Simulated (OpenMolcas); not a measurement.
**Multiconfigurational calculation, with input and output: Cr³⁺**

System: Cr³⁺, among 4 point charges of −1 e at 1.92 Å, tetrahedron (Td), whose field is part of the energies.
Method: state-averaged CASSCF, active space 3 electrons in the shell 3d, basis ANO-RCC-VDZP, DKH2 scalar Hamiltonian, spin-orbit coupling by RASSI with atomic mean-field integrals (OpenMolcas).

### Input file
```
&GATEWAY
Coord
1

Cr 0.0 0.0 0.0
Basis=ANO-RCC-VDZP
Group=NoSym
NoMove
AngMom=0.0 0.0 0.0
AMFI
XField
4 Angstrom 0
1.108513 1.108513 1.108513 -1.000000
1.108513 -1.108513 -1.108513 -1.000000
-1.108513 1.108513 -1.108513 -1.000000
-1.108513 -1.108513 1.108513 -1.000000
&SEWARD
&RASSCF
FileOrb=start.orb
Symmetry=1
Spin=4
nActEl=3 0 0
Inactive=9
Ras2=5
CIRoot=10 10 1
SDav=10
CIMx=300
Iter=120 100
PrWF=0.3
OrbListing=Nothing
MaxOrb=0
>>> COPY $Project.JobIph JOB001
&RASSCF
FileOrb=start.orb
Symmetry=1
Spin=2
nActEl=3 0 0
Inactive=9
Ras2=5
CIRoot=40 40 1
SDav=40
CIMx=300
Iter=120 100
PrWF=0.3
OrbListing=Nothing
MaxOrb=0
>>> COPY $Project.JobIph JOB002
&RASSI
NrOfJobIphs=2 10 40
1 2 3 4 5 6 7 8 9 10
1 2 3 4 5 6 7 8 9 10 11 12 13 14 15 16 17 18 19 20 21 22 23 24 25 26 27
28 29 30 31 32 33 34 35 36 37 38 39 40
IphNames
JOB001
JOB002
EJob
SpinOrbit
DIPRint=1.0
SOCoupling=1000.0
Subsets=2
Property=9
'ANGMOM' 1 'ANGMOM' 2 'ANGMOM' 3 'MLTPL  1' 1 'MLTPL  1' 2 'MLTPL  1' 3
'AMFI' 1 'AMFI' 2 'AMFI' 3
SOProperty=3
'ANGMOM' 1 'ANGMOM' 2 'ANGMOM' 3
```

The file start.orb holds starting orbitals from an earlier step. A driver script formed the levels outside the program, from RASSI's spin-orbit matrix and the active-space energies, averaged over the components of each term or state.

Hardware: 1 CPU thread, shared host.

Launched with:
```bash
OMP_NUM_THREADS=1 MOLCAS_MEM=1689 MOLCAS_PROJECT=a pymolcas a.inp > a.log  # once for each step of the input, in one work folder
```

### Output (extracts)
```
--- SEWARD ---
Basis set label: CR.ANO-RCC...5S4P2D1F.

      Electronic valence basis set:
      ------------------
      Associated Effective Charge  24.000000 au
      Associated Actual Charge     24.000000 au
      Nuclear Model: Point charge

      Shell  nPrim  nBasis  Cartesian Spherical Contaminant
         s      21       5        X
         p      15       4        X
         d      10       2                 X
         f       6       1                 X
                  Relativistic Douglas-Kroll-Hess integrals:
                    - DKH order of Hamiltonian: 2
                    - DKH order of Properties : 0
                  Atomic mean-field integrals
--- RASSCF ---
Wave function specifications:
      -----------------------------

      Number of closed shell electrons          18
      Number of electrons in active shells       3
      Max number of holes in RAS1 space          0
      Max nr of electrons in RAS3 space          0
      Number of inactive orbitals                9
      Number of active orbitals                  5
      Number of secondary orbitals              20
      Spin quantum number                      1.5
      State symmetry                             1
Orbital specifications:
      -----------------------

      Symmetry species                           1
                                                 a
      Frozen orbitals                            0
      Inactive orbitals                          9
      Active orbitals                            5
      RAS1 orbitals                              0
      RAS2 orbitals                              5
      RAS3 orbitals                              0
      Secondary orbitals                        20
      Deleted orbitals                           0
      Number of basis functions                 34
      Number of CSFs                            10
      Number of root(s) required                10
      Iter CI   SX   CI       RASSCF       Energy    max ROT     max BLB   max BLB  Level Ln srch  Step   QN
          iter iter root      energy       change     param      element    value   shift minimum  type update
 Nr of preliminary CI iterations:   1
      Total energies have been shifted. Add                -1000.00 au
        1   1    7    0   -50.79618242    0.00E+00  -2.24E-01*   8  21 1 -3.80E-01*  0.00   0.00    SX    NO
        2   1    7    0   -51.01887149   -2.23E-01*  5.71E-02    9  22 1  2.24E-01*  0.30   0.00    SX    NO
        3   1    7    0   -51.04230502   -2.34E-02* -2.83E-02    9  22 1 -5.44E-02*  0.18   0.00    SX    NO
        4   1    6    0   -51.04495812   -2.65E-03* -1.09E-02    9  22 1  2.83E-02*  0.23   0.00    SX    NO
        5   1    6    0   -51.04545969   -5.02E-04*  3.32E-03    9  22 1 -1.10E-02*  0.21   0.71    QN   YES
        6   1    5    0   -51.04556357   -1.04E-04*  6.59E-05    4  21 1  1.01E-04*  0.21   1.01    QN   YES
        7   1    4    0   -51.04556360   -3.43E-08*  1.22E-05    7  11 1  3.38E-05   0.21   1.20    QN   YES
        8   1    4    0   -51.04556360   -2.02E-09  -2.20E-06    9  10 1  5.95E-06   0.21   1.09    QN   YES
      Convergence after  8 iterations
        9   1    4    0   -51.04556360   -5.84E-11  -2.20E-06    9  10 1  9.03E-07   0.21   1.09    QN   YES
      Natural orbitals and occupation numbers for root  1
      sym 1:   0.011222   0.988778   0.988778   0.011222   1.000000
      Natural orbitals and occupation numbers for root  2
      sym 1:   0.972355   0.027645   1.000000   0.027645   0.972355
      Natural orbitals and occupation numbers for root  3
      sym 1:   0.957092   0.042908   1.000000   0.042908   0.957092
::    RASSCF root number  1 Total energy:  -1051.07278610
::    RASSCF root number  2 Total energy:  -1051.07278610
::    RASSCF root number  3 Total energy:  -1051.07278610
::    RASSCF root number  4 Total energy:  -1051.06825338
::    RASSCF root number  5 Total energy:  -1051.06825338
::    RASSCF root number  6 Total energy:  -1051.06825338
::    RASSCF root number  7 Total energy:  -1051.06262934
::    RASSCF root number  8 Total energy:  -1050.98996275
::    RASSCF root number  9 Total energy:  -1050.98996275
::    RASSCF root number 10 Total energy:  -1050.98996275
--- RASSCF ---
Wave function specifications:
      -----------------------------

      Number of closed shell electrons          18
      Number of electrons in active shells       3
      Max number of holes in RAS1 space          0
      Max nr of electrons in RAS3 space          0
      Number of inactive orbitals                9
      Number of active orbitals                  5
      Number of secondary orbitals              20
      Spin quantum number                      0.5
      State symmetry                             1
Orbital specifications:
      -----------------------

      Symmetry species                           1
                                                 a
      Frozen orbitals                            0
      Inactive orbitals                          9
      Active orbitals                            5
      RAS1 orbitals                              0
      RAS2 orbitals                              5
      RAS3 orbitals                              0
      Secondary orbitals                        20
      Deleted orbitals                           0
      Number of basis functions                 34
      Number of CSFs                            40
      Number of root(s) required                40
      Iter CI   SX   CI       RASSCF       Energy    max ROT     max BLB   max BLB  Level Ln srch  Step   QN
          iter iter root      energy       change     param      element    value   shift minimum  type update
 Nr of preliminary CI iterations:   1
      Total energies have been shifted. Add                -1000.00 au
        1   1    6    0   -50.93008913    0.00E+00  -1.64E-02   13  26 1 -1.32E-02*  0.21   0.00    SX    NO
        2   1    6    0   -50.93109315   -1.00E-03* -2.82E-03    7  20 1 -1.48E-02*  0.19   0.00    SX    NO
        3   1    6    0   -50.93118986   -9.67E-05*  2.05E-03    7  20 1  3.72E-03*  0.20   0.00    SX    NO
        4   1    6    0   -50.93120498   -1.51E-05* -7.30E-04    7  20 1 -2.13E-03*  0.19   0.00    SX    NO
        5   1    5    0   -50.93120769   -2.71E-06* -2.44E-04    7  20 1  8.31E-04*  0.20   0.70    QN   YES
        6   1    4    0   -50.93120832   -6.29E-07*  5.35E-06    6  16 1 -1.46E-05   0.20   1.00    QN   YES
        7   1    3    0   -50.93120832   -3.52E-10   1.11E-06    6  16 1 -3.49E-06   0.20   1.24    QN   YES
      Convergence after  7 iterations
        8   1    3    0   -50.93120832   -1.14E-11   1.11E-06    9  13 1 -1.80E-07   0.20   1.24    QN   YES
      Natural orbitals and occupation numbers for root  1
      sym 1:   1.198921   0.297872   0.723798   0.391726   0.387685
      Natural orbitals and occupation numbers for root  2
      sym 1:   0.420316   1.198921   0.723798   0.326462   0.330503
      Natural orbitals and occupation numbers for root  3
      sym 1:   0.803971   0.699908   0.463517   0.496871   0.535733
::    RASSCF root number  1 Total energy:  -1050.99094898
::    RASSCF root number  2 Total energy:  -1050.99094898
::    RASSCF root number  3 Total energy:  -1050.99053568
::    RASSCF root number  4 Total energy:  -1050.99053568
::    RASSCF root number  5 Total energy:  -1050.99053568
::    RASSCF root number  6 Total energy:  -1050.98908260
::    RASSCF root number  7 Total energy:  -1050.98908260
::    RASSCF root number  8 Total energy:  -1050.98908260
::    RASSCF root number  9 Total energy:  -1050.98760568
::    RASSCF root number 10 Total energy:  -1050.96556036
::    RASSCF root number 11 Total energy:  -1050.96556036
::    RASSCF root number 12 Total energy:  -1050.96556036
::    RASSCF root number 13 Total energy:  -1050.96386077
::    RASSCF root number 14 Total energy:  -1050.96386077
::    RASSCF root number 15 Total energy:  -1050.96386077
::    RASSCF root number 16 Total energy:  -1050.96316078
::    RASSCF root number 17 Total energy:  -1050.96316078
::    RASSCF root number 18 Total energy:  -1050.96316078
::    RASSCF root number 19 Total energy:  -1050.96290009
::    RASSCF root number 20 Total energy:  -1050.96290009
::    RASSCF root number 21 Total energy:  -1050.95883414
::    RASSCF root number 22 Total energy:  -1050.95883414
::    RASSCF root number 23 Total energy:  -1050.95883414
::    RASSCF root number 24 Total energy:  -1050.95331424
::    RASSCF root number 25 Total energy:  -1050.95331424
::    RASSCF root number 26 Total energy:  -1050.95225361
::    RASSCF root number 27 Total energy:  -1050.95225361
::    RASSCF root number 28 Total energy:  -1050.95225361
::    RASSCF root number 29 Total energy:  -1050.88552829
::    RASSCF root number 30 Total energy:  -1050.88552829
--- RASSI ---
SPIN-FREE ENERGIES:
  (Shifted by EMIN (a.u.) =      -1051.0727861005)

 SF State       Relative EMIN(au)   Rel lowest level(eV)    D:o, cm**(-1)      L_eff

     1             0.0000000000        0.0000000000              0.0000         3.0
     2             0.0000000000        0.0000000000              0.0000         3.0
     3             0.0000000000        0.0000000000              0.0000         3.0
     4             0.0045327169        0.1233415090            994.8164         3.0
     5             0.0045327169        0.1233415090            994.8164         3.0
     6             0.0045327169        0.1233415090            994.8164         3.0
     7             0.0101567642        0.2763796326           2229.1521         3.0
    11             0.0818371188        2.2269014484          17961.1715         4.0
    12             0.0818371188        2.2269014484          17961.1715         4.0
    13             0.0822504251        2.2381480857          18051.8817         4.0
    14             0.0822504251        2.2381480857          18051.8817         4.0
    15             0.0822504251        2.2381480857          18051.8817         4.0
    10             0.0828233534        2.2537382586          18177.6249         1.0
     8             0.0828233534        2.2537382586          18177.6249         1.0
     9             0.0828233534        2.2537382586          18177.6249         1.0
    16             0.0837035008        2.2776882908          18370.7950         4.0
    17             0.0837035008        2.2776882908          18370.7950         4.0
    18             0.0837035008        2.2776882908          18370.7950         4.0
    19             0.0851804232        2.3178773952          18694.9420         4.0
    20             0.1072257419        2.9177610795          23533.3302         3.0
    21             0.1072257419        2.9177610795          23533.3302         3.0
    22             0.1072257419        2.9177610795          23533.3302         3.0
    23             0.1089253325        2.9640092937          23906.3472         5.0
    24             0.1089253325        2.9640092937          23906.3472         5.0
    25             0.1089253325        2.9640092937          23906.3472         5.0
    26             0.1096253205        2.9830569398          24059.9768         4.8
    27             0.1096253205        2.9830569398          24059.9768         4.8
    28             0.1096253205        2.9830569398          24059.9768         4.8
    29             0.1098860081        2.9901506100          24117.1911         4.9
    30             0.1098860081        2.9901506100          24117.1911         4.9
    31             0.1139519581        3.1007907452          25009.5640         3.9
    32             0.1139519581        3.1007907452          25009.5640         3.9
    33             0.1139519581        3.1007907452          25009.5640         3.9
    34             0.1194718635        3.2509950224          26221.0432         2.1
    35             0.1194718635        3.2509950224          26221.0432         2.1
    36             0.1205324858        3.2798560261          26453.8229         2.4
    37             0.1205324858        3.2798560261          26453.8229         2.4
    38             0.1205324858        3.2798560261          26453.8229         2.4
    39             0.1872578154        5.0955447438          41098.3400         3.0
    40             0.1872578154        5.0955447438          41098.3400         3.0
Eigenvalues of complex Hamiltonian:
   -----------------------------------
  (Shifted by EMIN (a.u.) =      -1051.0727861005)

 SO State       Relative EMIN(au)   Rel lowest level(eV)    D:o, cm**(-1)     J-value

     1            -0.0016506783        0.0000000000              0.0000         1.8
     2            -0.0016506783        0.0000000000              0.0000         1.8
     3            -0.0016506783        0.0000000000              0.0000         1.6
     4            -0.0016506783        0.0000000000              0.0000         1.6
     5            -0.0011684170        0.0131229998            105.8441         2.2
     6            -0.0011684170        0.0131229998            105.8441         2.2
     7             0.0002410324        0.0514760708            415.1825         2.8
     8             0.0002410324        0.0514760708            415.1825         2.5
     9             0.0002410324        0.0514760708            415.1825         2.9
    10             0.0002410324        0.0514760708            415.1825         2.6
    11             0.0014940742        0.0855730760            690.1934         3.3
    12             0.0014940742        0.0855730760            690.1934         3.3
    13             0.0040529231        0.1552029025           1251.7958         2.6
    14             0.0040529231        0.1552029025           1251.7958         2.6
    15             0.0041205136        0.1570421336           1266.6302         2.6
    16             0.0041205136        0.1570421336           1266.6302         2.6
    17             0.0041205136        0.1570421336           1266.6302         2.6
    18             0.0041205136        0.1570421336           1266.6302         2.5
    19             0.0050185443        0.1814787938           1463.7252         3.1
    20             0.0050185443        0.1814787938           1463.7252         3.1
    21             0.0054340443        0.1927851251           1554.9169         2.9
    22             0.0054340443        0.1927851251           1554.9169         3.7
    23             0.0054340443        0.1927851251           1554.9169         3.8
    24             0.0054340443        0.1927851251           1554.9169         2.9
    25             0.0106111897        0.3336624260           2691.1690         2.9
    26             0.0106111897        0.3336624260           2691.1690         3.4
    27             0.0106111897        0.3336624260           2691.1690         3.4
    28             0.0106111897        0.3336624260           2691.1690         2.9
    29             0.0811585574        2.2533540988          18174.5265         3.3
    30             0.0811585574        2.2533540988          18174.5265         3.3
    31             0.0811585574        2.2533540988          18174.5265         2.5
    32             0.0811585574        2.2533540988          18174.5265         2.5
    33             0.0812354466        2.2554463588          18191.4017         2.8
    34             0.0812354466        2.2554463588          18191.4017         2.8
    35             0.0815768905        2.2647375224          18266.3400         0.4
    36             0.0815768905        2.2647375224          18266.3400         0.4
    37             0.0820962186        2.2788691585          18380.3193         0.9
    38             0.0820962186        2.2788691585          18380.3193         1.4
    39             0.0820962186        2.2788691585          18380.3193         1.1
    40             0.0820962186        2.2788691585          18380.3193         1.2
    41             0.0829779953        2.3028635247          18573.8469         3.0
Weights of the five most important spin-orbit-free states for each spin-orbit state.

 SO State  Total energy (au)           Spin-free states, spin, and weights
 -------------------------------------------------------------------------------------------------------
    1        -0.001651       3 1.5  0.4157    1 1.5  0.2689    2 1.5  0.2269    4 1.5  0.0416    6 1.5  0.0314
    2        -0.001651       3 1.5  0.4402    1 1.5  0.2557    2 1.5  0.2157    6 1.5  0.0380    4 1.5  0.0330
    3        -0.001651       2 1.5  0.3751    1 1.5  0.3605    3 1.5  0.1758    5 1.5  0.0448    4 1.5  0.0262
    4        -0.001651       2 1.5  0.3976    1 1.5  0.3302    3 1.5  0.1837    5 1.5  0.0411    6 1.5  0.0306
    5        -0.001168       2 1.5  0.3258    3 1.5  0.3258    1 1.5  0.3258    6 1.5  0.0074    5 1.5  0.0074
    6        -0.001168       2 1.5  0.3258    1 1.5  0.3258    3 1.5  0.3258    5 1.5  0.0074    4 1.5  0.0074
    7         0.000241       3 1.5  0.5049    1 1.5  0.2113    2 1.5  0.1971    6 1.5  0.0314    4 1.5  0.0308
    8         0.000241       2 1.5  0.4202    1 1.5  0.3232    3 1.5  0.1699    5 1.5  0.0359    4 1.5  0.0255
    9         0.000241       3 1.5  0.4399    1 1.5  0.2666    2 1.5  0.2068    6 1.5  0.0334    4 1.5  0.0309
   10         0.000241       1 1.5  0.4166    2 1.5  0.3937    3 1.5  0.1030    5 1.5  0.0338    4 1.5  0.0265
   11         0.001494       3 1.5  0.3173    2 1.5  0.3173    1 1.5  0.3173    5 1.5  0.0159    6 1.5  0.0159
   12         0.001494       1 1.5  0.3173    2 1.5  0.3173    3 1.5  0.3173    6 1.5  0.0159    4 1.5  0.0159
```

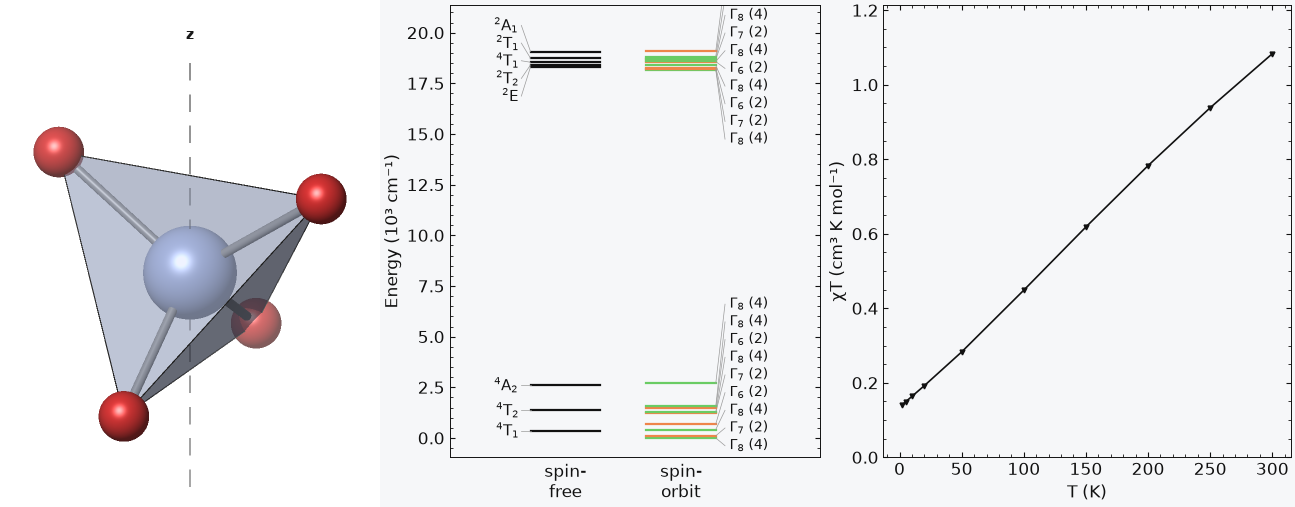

*Cr³⁺ (3d³) among 4 point charges of −1 e at 1.92 Å, arranged as: tetrahedron (Td), with its levels and susceptibility. Labels give the representation in O, Td, D4 or D3 as the site allows (double group for half-integer spin) where it could be assigned and, in brackets, the degeneracy; spin-free states, where drawn, share the zero of the spin-orbit levels. Powder susceptibility by Van Vleck's formula.*

The ground level is Γ₈, 4-fold degenerate, 100 % from states of spin multiplicity 4. The next level lies at 106 cm⁻¹ (Γ₇). The lowest spin-free state is ⁴T₁, from the free-ion F term; of the same spin there follow at 995 cm⁻¹ (⁴T₂), 2,230 cm⁻¹ (⁴A₂) and 18,200 cm⁻¹ (⁴T₁) above it. A ligand-field fit to the spin-free states gives |10Dq| = 1,260 cm⁻¹, B = 1,140 and C = 4,320 cm⁻¹ (rms misfit 60 cm⁻¹). χT is 0.141 cm³ K mol⁻¹ at 2 K and 1.08 at 300 K, an effective moment of 2.94 μB.

### Summary

```
                                 quantity                value
                                  outcome            converged
      energy of the lowest spin-free term  −1051.07279 hartree
    energy of the lowest spin-orbit level  −1051.07444 hartree
largest spread among components of a term             0.0 cm⁻¹
                                wall time                 10 s
```

### Remarks

Without dynamic correlation the splittings between terms come out too large, often by 20 to 50 %. To bear in mind: point charges lack covalency, field too small at true ligand charges.
